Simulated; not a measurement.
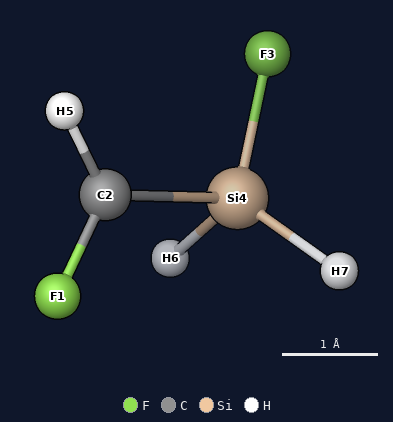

Figure 1. The input geometry (ball-and-stick view, seen at an oblique angle; atoms are numbered from 1 in the order of the input).

# Run report: CH$_{3}$F$_{2}$Si (charge +1), single-point calculation

The run: single-point calculation of CH$_{3}$F$_{2}$Si, charge +1. Method and program: RKS r2SCAN-D4/def2-TZVPP.

The geometry was changed on purpose from one at this level: PBE0-D4/def2-TZVP.

## Input file
```yaml
crystal:
  periodic: [false, false, false]
  atoms:
    - {symbol: F, position_ang: [-0.841843, -1.771152, 0.433082]}
    - {symbol: C, position_ang: [0.141369, -1.050158, 0.162629]}
    - {symbol: F, position_ang: [1.359481, 1.359031, -0.430389]}
    - {symbol: Si, position_ang: [-0.100914, 0.873608, -0.137299]}
    - {symbol: H, position_ang: [1.081287, -1.623983, 0.123436]}
    - {symbol: H, position_ang: [-0.643718, 1.322542, 1.159678]}
    - {symbol: H, position_ang: [-0.995663, 0.890113, -1.311137]}
basis:
  gaussian: {orbitals: def2-TZVPP}
total_charge: 1
hamiltonian: {xc: r2scan, dispersion: d4}
```

Run on 2 threads of Intel Xeon, 11 GiB of memory available, shared host.

Run as:
```bash
dft run in.yaml --threads 2 --pin off --events-out ev --progress --plain --max-ram 4352MiB
```

## The program's output
```
Functional definition: r2SCAN
  name "r2SCAN"
  cite "Furness, Kaplan, Ning, Perdew & Sun, J. Phys. Chem. Lett. 11, 8208 (2020) doi:10.1021/acs.jpclett.0c02405"
  cite "Furness, Kaplan, Ning, Perdew & Sun, J. Phys. Chem. Lett. 11, 9248 (2020) doi:10.1021/acs.jpclett.0c03077"
  parent r2scan
  parameter k0 = 0.174
  parameter k1 = 0.065
  parameter a1 = 4.9479
  exchange = r2scan_x(k0 = k0, k1 = k1, a1 = a1)
  correlation = r2scan_c
957 factors; their error is unknown
mean field evaluation 1: about -14380.0410 eV, gradient 7.6e1 eV
mean field evaluation 2: about -14333.5881 eV, gradient 1.8e2 eV
mean field evaluation 4: about -14387.4722 eV, gradient 1.4e1 eV
mean field evaluation 8: about -14387.8146 eV, gradient 7.0e-2 eV
mean field evaluation 16: about -14387.7879 eV, gradient 9.6e-5 eV
mean field -14387.78791920 eV, -528.7414536377 hartree, gradient 1.3e-5 eV, S^2 0.000000; 0 other end points of the search recorded, 0 dependent functions left out
reference -14387.78792908 eV, -528.7414540008 hartree; 20, 20 occupied and 157, 157 virtual orbitals, 957 factors
Total energy: -14387.80797545 eV, -528.7421906911 hartree
```

## Key numbers

- outcome: converged
- total energy: −14387.8080 eV
- mean-field energy: −14387.7879 eV
- dispersion energy: −0.0200 eV
- SCF solution under orbital rotations: stable
- wall time: 2.8 s (CPU time 5.2 s)
- peak memory: 0.21 GiB
